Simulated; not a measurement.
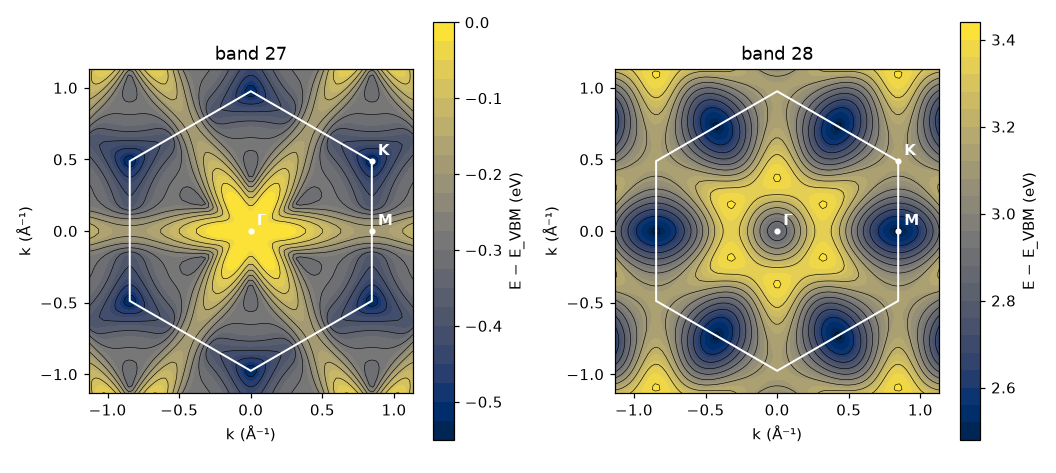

Two bands of a CdI2 monolayer (space group of the slab cell P-3m1) over the plane of the sheet: the highest mostly filled and the lowest mostly empty one.

These are results of DFT PBE, scalar-relativistic, plane waves, PAW; levels and slopes on a dense k mesh at the converged density, not measurements. No spin polarisation. Mesh 54×54×1, interpolated with the band slopes. Unrelaxed database geometry. The cell comes from a database of computed structures, not from a measurement.

Give both levels and their distance at the named points.

```json
{"point": "Γ", "lower band (eV)": "−0.01", "upper band (eV)": "2.85", "distance (eV)": "2.86"}
{"point": "K", "lower band (eV)": "−0.54", "upper band (eV)": "3.13", "distance (eV)": "3.67"}
{"point": "M", "lower band (eV)": "−0.19", "upper band (eV)": "2.50", "distance (eV)": "2.68"}
```

Where are the band edges of the whole zone?

The valence band has six equivalent maxima on the Γ–M line, principal masses 0.37 and 3.76 mₑ; the conduction band has three equivalent minima at M, principal masses 0.37 and 0.69 mₑ. The gap is indirect, 2.50 eV at this level of theory (semilocal functionals give gaps that are too small, and can reorder valleys that lie close).

Spin-orbit coupling, left out here, can change the gap, its kind, the place of the band edges and the masses, since the compound holds Cd and I.

Run time: the run behind this (3 atoms in its input) took 1.7 min of wall time on one thread of Arm Neoverse V2, with a peak memory of 1.2 GiB. Launch command: `dft run input.yaml --threads 1 --pin off --max-ram 3072MiB --backend cpu --events-out ev --progress --plain --runs-dir out`. The host was shared with other jobs. The program was a development build.
